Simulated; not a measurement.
**FH5NPSi: one molecule under many settings**

Aim: run FH5NPSi under a spread of inputs, and see what each costs and gives.

Computed with an electronic-structure code, Gaussian basis. Level: the settings change from run to run.

## Step 1: The geometry

The geometry comes from an earlier relaxation with PBE0-D4 in a triple-zeta def2 set; it is a stationary point, not always the lowest conformer.

SMILES `N[SiH](F)P`, 9 atoms, charge 0, spin multiplicity 1.

Atoms are counted from 1 here; the program's logs count them from 0.

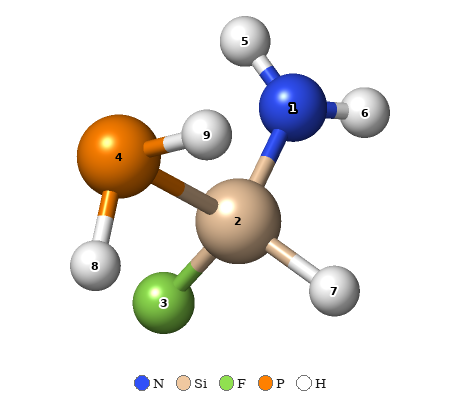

The structure; nitrogen blue, silicon light orange, fluorine green, phosphorus orange, hydrogen white; atoms are numbered from 1 in the order of the file.

## Step 2: BLYP/STO-3G

This run has D3(BJ) with three-body dispersion.

in.yaml reads:

```yaml
crystal:
  periodic: [false, false, false]
  atoms:
    - {symbol: N, position_ang: [-0.194634, 1.338237, -0.805470]}
    - {symbol: Si, position_ang: [0.555579, -0.009001, -0.099309]}
    - {symbol: F, position_ang: [1.484335, -0.856585, -1.100199]}
    - {symbol: P, position_ang: [-1.065117, -1.422510, 0.527274]}
    - {symbol: H, position_ang: [-0.969186, 1.247246, -1.441890]}
    - {symbol: H, position_ang: [0.283396, 2.217392, -0.913325]}
    - {symbol: H, position_ang: [1.465917, 0.497155, 0.953691]}
    - {symbol: H, position_ang: [-0.159626, -2.337734, 1.125464]}
    - {symbol: H, position_ang: [-1.312063, -0.720601, 1.736763]}
basis:
  gaussian: {orbitals: STO-3G}
hamiltonian: {xc: {name: BLYP}, dispersion: d3bjatm}
output: {forces: true}
```

The run is started by

```console
> dft run in.yaml --threads 2 --pin off --events-out ev --progress --plain --max-ram 4352MiB
```

Standard output, shortened:

```text
Functional definition: BLYP
  name "BLYP"
  cite "Becke, Phys. Rev. A 38, 3098 (1988) doi:10.1103/PhysRevA.38.3098"
  cite "Lee, Yang & Parr, Phys. Rev. B 37, 785 (1988) doi:10.1103/PhysRevB.37.785"
[...]
400 factors; integrals over basis functions are off by at most 3.3e-5 eV
[...]
mean field -21195.51006533 eV, -778.9206280682 hartree, gradient 2.5e-5 eV, S^2 0.000000; 0 other end points of the search recorded, 0 dependent functions left out
[...]
reference -21195.51031034 eV, -778.9206370721 hartree; 25, 25 occupied and 8, 8 virtual orbitals, 400 factors
Total energy: -21195.93872082 eV, -778.9363808667 hartree
Atom 0 at    -0.194634     1.338237    -0.805470 Å, force     0.194892    -0.550272     0.922032 eV/Å
Atom 1 at     0.555579    -0.009001    -0.099309 Å, force    -0.124221    -0.077437     1.763823 eV/Å
Atom 2 at     1.484335    -0.856585    -1.100199 Å, force     1.193391    -0.842771    -1.358303 eV/Å
Atom 3 at    -1.065117    -1.422510     0.527274 Å, force    -0.634465    -0.124173    -0.212086 eV/Å
Atom 4 at    -0.969186     1.247246    -1.441890 Å, force    -1.371363    -0.075624    -1.143918 eV/Å
Atom 5 at     0.283396     2.217392    -0.913325 Å, force     0.765765     1.619576    -0.265186 eV/Å
Atom 6 at     1.465917     0.497155     0.953691 Å, force    -0.258687     0.053873    -0.122919 eV/Å
Atom 7 at    -0.159626    -2.337734     1.125464 Å, force     0.097849     0.098089     0.234210 eV/Å
Atom 8 at    -1.312063    -0.720601     1.736763 Å, force     0.136840    -0.101260     0.182349 eV/Å
Dipole moment:     0.034231     0.189151    -0.040454 e Å
```

It took 1.2 s on 2 threads of Arm Neoverse N1, shared host.

Largest force 1.995 eV/Å, dipole 0.94 D.

## Step 3: B2GP-PLYP/x2c-TZVPPall

This run has charge +1, multiplicity 2.

Changes to in.yaml since step 2:

```diff
@@ -13,4 +13,5 @@
 basis:
-  gaussian: {orbitals: STO-3G}
-hamiltonian: {xc: {name: BLYP}, dispersion: d3bjatm}
-output: {forces: true}
+  gaussian: {orbitals: x2c-TZVPPall}
+total_charge: 1
+magnetization: {spin_polarized: true, initial_magnetization: 1}
+hamiltonian: {xc: {name: B2GP-PLYP}}
```

The command is unchanged.

Standard output, shortened:

```text
Functional definition: B2GP-PLYP
  name "B2GP-PLYP"
  cite "Karton, Tarnopolsky, Lamère, Schatz & Martin, J. Phys. Chem. A 112, 12868 (2008) doi:10.1021/jp801805p"
  cite "Becke, Phys. Rev. A 38, 3098 (1988) doi:10.1103/PhysRevA.38.3098"
  cite "Lee, Yang & Parr, Phys. Rev. B 37, 785 (1988) doi:10.1103/PhysRevB.37.785"
[...]
1268 factors; integrals over basis functions are off by at most 1.0e-3 eV
[...]
mean field -21472.03668858 eV, -789.0827940363 hartree, gradient 6.7e-6 eV, S^2 0.761511; 2 other end points of the search recorded, 0 dependent functions left out
12 core orbitals not correlated: weight in the atoms' cores, before any rotation towards them, 1.000 or more for the frozen orbitals, at most 0.000 for the correlated occupied ones
reference -21472.03680542 eV, -789.0827983299 hartree; 13, 12 occupied and 191, 192 virtual orbitals, 1268 factors
second order -22.17380790 eV of doubles, -0.00000000 eV of singles
Total energy: -21480.01937627 eV, -789.3761523977 hartree
Relativity: scalar
```

Wall time 39 s (2 threads of Arm Neoverse N1, shared host); peak memory 0.74 GiB.

⟨S²⟩ 0.762.

## Step 4: PBE0-DH/x2c-TZVPPall

This run has atoms shaken by 0.08 Å, finite nuclei.

in.yaml reads:

```yaml
crystal:
  periodic: [false, false, false]
  atoms:
    - {symbol: N, position_ang: [-0.164712, 1.362204, -0.733087]}
    - {symbol: Si, position_ang: [0.493710, 0.078790, -0.151054]}
    - {symbol: F, position_ang: [1.576103, -0.763010, -1.220721]}
    - {symbol: P, position_ang: [-1.084954, -1.357194, 0.491900]}
    - {symbol: H, position_ang: [-0.846421, 1.170975, -1.545395]}
    - {symbol: H, position_ang: [0.300163, 2.244972, -0.811513]}
    - {symbol: H, position_ang: [1.481810, 0.429160, 0.953837]}
    - {symbol: H, position_ang: [-0.230023, -2.409652, 1.149010]}
    - {symbol: H, position_ang: [-1.341920, -0.754863, 1.764733]}
basis:
  gaussian: {orbitals: x2c-TZVPPall, nuclear_model: gaussian}
hamiltonian: {xc: {name: PBE0-DH}}
output: {forces: true}
```

Same command.

Standard output, shortened:

```text
Functional definition: PBE0-DH
  name "PBE0-DH"
  cite "Brémond & Adamo, J. Chem. Phys. 135, 024106 (2011) doi:10.1063/1.3604569"
  cite "Perdew, Burke & Ernzerhof, Phys. Rev. Lett. 77, 3865 (1996) doi:10.1103/PhysRevLett.77.3865"
[...]
1271 factors; integrals over basis functions are off by at most 9.4e-4 eV
[...]
mean field -21485.76162027 eV, -789.5871759727 hartree, gradient 4.7e-6 eV, S^2 0.000000; 0 other end points of the search recorded, 0 dependent functions left out
12 core orbitals not correlated: weight in the atoms' cores, before any rotation towards them, 1.000 or more for the frozen orbitals, at most 0.000 for the correlated occupied ones
reference -21485.76163956 eV, -789.5871766814 hartree; 13, 13 occupied and 191, 191 virtual orbitals, 1271 factors
second order -24.84206546 eV of doubles, -0.00000000 eV of singles
[...]
Total energy: -21488.86689774 eV, -789.7012928148 hartree
Relativity: scalar
Atom 0 at    -0.164712     1.362204    -0.733087 Å, force    -4.056314     3.528690    -4.329202 eV/Å
Atom 1 at     0.493710     0.078790    -0.151054 Å, force     5.546748    -5.872370     1.911783 eV/Å
Atom 2 at     1.576103    -0.763010    -1.220721 Å, force    -2.129505     1.304969     1.601955 eV/Å
Atom 3 at    -1.084954    -1.357194     0.491900 Å, force     0.437046    -1.408173     0.998005 eV/Å
Atom 4 at    -0.846421     1.170975    -1.545395 Å, force     1.517326     0.958744     1.964629 eV/Å
Atom 5 at     0.300163     2.244972    -0.811513 Å, force    -0.097240     0.110207    -0.155936 eV/Å
Atom 6 at     1.481810     0.429160     0.953837 Å, force    -0.610915     0.012648    -0.534516 eV/Å
Atom 7 at    -0.230023    -2.409652     1.149010 Å, force    -0.716439     1.233024    -0.971975 eV/Å
Atom 8 at    -1.341920    -0.754863     1.764733 Å, force     0.109292     0.132261    -0.484741 eV/Å
Dipole moment:    -0.282613     0.524807     0.022131 e Å
```

It took 29 s on 2 threads of Arm Neoverse N1, shared host; peak memory 0.66 GiB.

Largest force 8.301 eV/Å, dipole 2.86 D.

## Step 5: r2SCAN0/6-31G*

Set apart from the defaults: atoms shaken by 0.03 Å, relativity set to none, the search for lower states set to light.

in.yaml reads:

```yaml
crystal:
  periodic: [false, false, false]
  atoms:
    - {symbol: N, position_ang: [-0.224748, 1.342800, -0.840015]}
    - {symbol: Si, position_ang: [0.582263, -0.000874, -0.069651]}
    - {symbol: F, position_ang: [1.462804, -0.845779, -1.049485]}
    - {symbol: P, position_ang: [-1.048640, -1.426035, 0.511029]}
    - {symbol: H, position_ang: [-0.998678, 1.234796, -1.428977]}
    - {symbol: H, position_ang: [0.244642, 2.200972, -0.974111]}
    - {symbol: H, position_ang: [1.469709, 0.447959, 0.964063]}
    - {symbol: H, position_ang: [-0.182667, -2.314868, 1.111246]}
    - {symbol: H, position_ang: [-1.361151, -0.690476, 1.726441]}
basis:
  gaussian: {orbitals: "6-31G*"}
hamiltonian: {xc: {name: r2SCAN0}, pseudopotentials: {relativity: none}}
scf: {lower_state_search: light}
output: {forces: true}
```

Launched as before.

Standard output, shortened:

```text
Functional definition: r2SCAN0
  name "r2SCAN0"
  cite "Bursch, Neugebauer, Ehlert & Grimme, J. Chem. Phys. 156, 134105 (2022) doi:10.1063/5.0086040"
  cite "Furness, Kaplan, Ning, Perdew & Sun, J. Phys. Chem. Lett. 11, 8208 (2020) doi:10.1021/acs.jpclett.0c02405"
  cite "Furness, Kaplan, Ning, Perdew & Sun, J. Phys. Chem. Lett. 11, 9248 (2020) doi:10.1021/acs.jpclett.0c03077"
  parent r2scan
[...]
752 factors; integrals over basis functions are off by at most 7.2e-4 eV
[...]
mean field -21451.81708787 eV, -788.3397374153 hartree, gradient 3.8e-5 eV, S^2 0.000000; 0 other end points of the search recorded, 0 dependent functions left out
[...]
reference -21451.81709556 eV, -788.3397376978 hartree; 25, 25 occupied and 53, 53 virtual orbitals, 752 factors
Total energy: -21451.81709556 eV, -788.3397376978 hartree
Atom 0 at    -0.224748     1.342800    -0.840015 Å, force     1.468912    -1.360033     1.796579 eV/Å
Atom 1 at     0.582263    -0.000874    -0.069651 Å, force    -2.401651     1.048505    -0.531452 eV/Å
Atom 2 at     1.462804    -0.845779    -1.049485 Å, force     1.176761    -0.887140    -1.124356 eV/Å
Atom 3 at    -1.048640    -1.426035     0.511029 Å, force    -0.618736     1.215717     0.308157 eV/Å
Atom 4 at    -0.998678     1.234796    -1.428977 Å, force    -1.087065    -0.253529    -0.839668 eV/Å
Atom 5 at     0.244642     2.200972    -0.974111 Å, force     0.397537     0.862078    -0.173145 eV/Å
Atom 6 at     1.469709     0.447959     0.964063 Å, force     0.449560     0.506108     0.641815 eV/Å
Atom 7 at    -0.182667    -2.314868     1.111246 Å, force     0.493549    -0.613022     0.487784 eV/Å
Atom 8 at    -1.361151    -0.690476     1.726441 Å, force     0.121133    -0.518684    -0.565713 eV/Å
Dipole moment:     0.027182     0.400918     0.083214 e Å
```

Wall time 5.5 s (2 threads of Arm Neoverse N1, shared host).

Largest force 2.690 eV/Å, dipole 1.97 D.

## Step 6: PBE0-DH/x2c-TZVPPall

This run has multiplicity 3, density fitting with cc-pVTZ-jkfit, a point charge of -1.00 e beside it.

in.yaml reads:

```yaml
crystal:
  periodic: [false, false, false]
  atoms:
    - {symbol: N, position_ang: [-0.194634, 1.338237, -0.805470]}
    - {symbol: Si, position_ang: [0.555579, -0.009001, -0.099309]}
    - {symbol: F, position_ang: [1.484335, -0.856585, -1.100199]}
    - {symbol: P, position_ang: [-1.065117, -1.422510, 0.527274]}
    - {symbol: H, position_ang: [-0.969186, 1.247246, -1.441890]}
    - {symbol: H, position_ang: [0.283396, 2.217392, -0.913325]}
    - {symbol: H, position_ang: [1.465917, 0.497155, 0.953691]}
    - {symbol: H, position_ang: [-0.159626, -2.337734, 1.125464]}
    - {symbol: H, position_ang: [-1.312063, -0.720601, 1.736763]}
basis:
  gaussian: {orbitals: x2c-TZVPPall, fitting: {mean_field: cc-pVTZ-jkfit}, point_charges: [{charge: -1.00, position_ang: [6.048, -0.840, -0.459]}]}
magnetization: {spin_polarized: true, initial_magnetization: 2}
hamiltonian: {xc: {name: PBE0-DH}}
output: {forces: true}
```

Same command.

Standard output, shortened:

```text
Functional definition: PBE0-DH
  name "PBE0-DH"
  cite "Brémond & Adamo, J. Chem. Phys. 135, 024106 (2011) doi:10.1063/1.3604569"
  cite "Perdew, Burke & Ernzerhof, Phys. Rev. Lett. 77, 3865 (1996) doi:10.1103/PhysRevLett.77.3865"
[...]
550 factors; integrals over basis functions are off by at most 1.2e0 eV
[...]
mean field -21480.95910640 eV, -789.4106868430 hartree, gradient 3.2e-6 eV, S^2 2.009265; 6 other end points of the search recorded, 0 dependent functions left out
12 core orbitals not correlated: weight in the atoms' cores, before any rotation towards them, 1.000 or more for the frozen orbitals, at most 0.000 for the correlated occupied ones
reference -21480.95912753 eV, -789.4106876197 hartree; 14, 12 occupied and 190, 192 virtual orbitals, 550 factors
second order -24.02486476 eV of doubles, -0.00000000 eV of singles
[...]
Total energy: -21483.96223563 eV, -789.5210498066 hartree
Relativity: scalar
Atom 0 at    -0.194634     1.338237    -0.805470 Å, force    -0.030353     0.216167    -0.053588 eV/Å
Atom 1 at     0.555579    -0.009001    -0.099309 Å, force     0.255171    -0.153077    -2.019467 eV/Å
Atom 2 at     1.484335    -0.856585    -1.100199 Å, force    -0.484306     0.487882     0.560363 eV/Å
Atom 3 at    -1.065117    -1.422510     0.527274 Å, force     1.149640     0.929152    -2.096626 eV/Å
Atom 4 at    -0.969186     1.247246    -1.441890 Å, force     0.196447     0.001744     0.189134 eV/Å
Atom 5 at     0.283396     2.217392    -0.913325 Å, force    -0.005423    -0.187685    -0.044605 eV/Å
Atom 6 at     1.465917     0.497155     0.953691 Å, force    -0.398425    -0.358078     0.216761 eV/Å
Atom 7 at    -0.159626    -2.337734     1.125464 Å, force     0.013808    -1.121904     1.082689 eV/Å
Atom 8 at    -1.312063    -0.720601     1.736763 Å, force    -0.707355     0.148174     2.138080 eV/Å
Dipole moment:     0.079654     0.386313    -0.090518 e Å
```

Wall time 1.9 min (2 threads of Arm Neoverse N1, shared host); peak memory 0.93 GiB.

Largest force 2.565 eV/Å, dipole 1.94 D, ⟨S²⟩ 2.009.

(Continued in part 2 of 2.)
